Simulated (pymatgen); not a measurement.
# Neutron powder lines of Ce₂In₈Pd

Ce₂In₈Pd is tetragonal, space group P4/mmm (No. 123). This is a computed pattern, not a measured one: kinematic neutron intensities for neutrons of 1.909 Å from 5° to 70°, with B factors of 0.9 to 1.1 Å², nuclear scattering alone. Lines under 1 % of the strongest are left out.

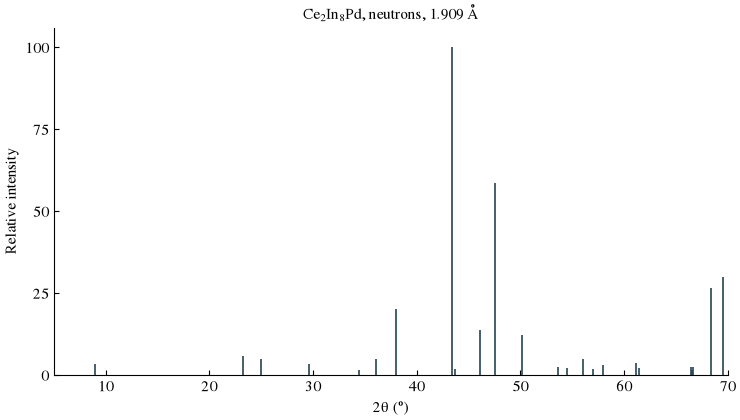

## Questions

1. Which spacing of lattice planes gives the strongest line?
2. Where would the line at 68.38° stand with neutrons of 1.54 Å?
3. (200) stands at 47.57° and (005) at 46.07°. What are a and c of this tetragonal cell?

## Answers

1. d = λ / (2 sin θ) = 1.9090 / (2 × sin 21.680°) = 2.584 Å; the planes are (113).
2. The spacing stays at 1.699 Å, so sin θ = 1.54 / (2 × 1.699) = 0.4532 and 2θ = 53.9°.
3. (200) gives a = d√(h² + k²) = 2.367 × 2.000 = 4.73 Å; (005) gives c = 5d = 5 × 2.439 = 12.20 Å.

The run (pymatgen, neutron powder pattern, Ce2In8Pd) took 1.2 s on 1 thread of Arm Neoverse V2, shared host.
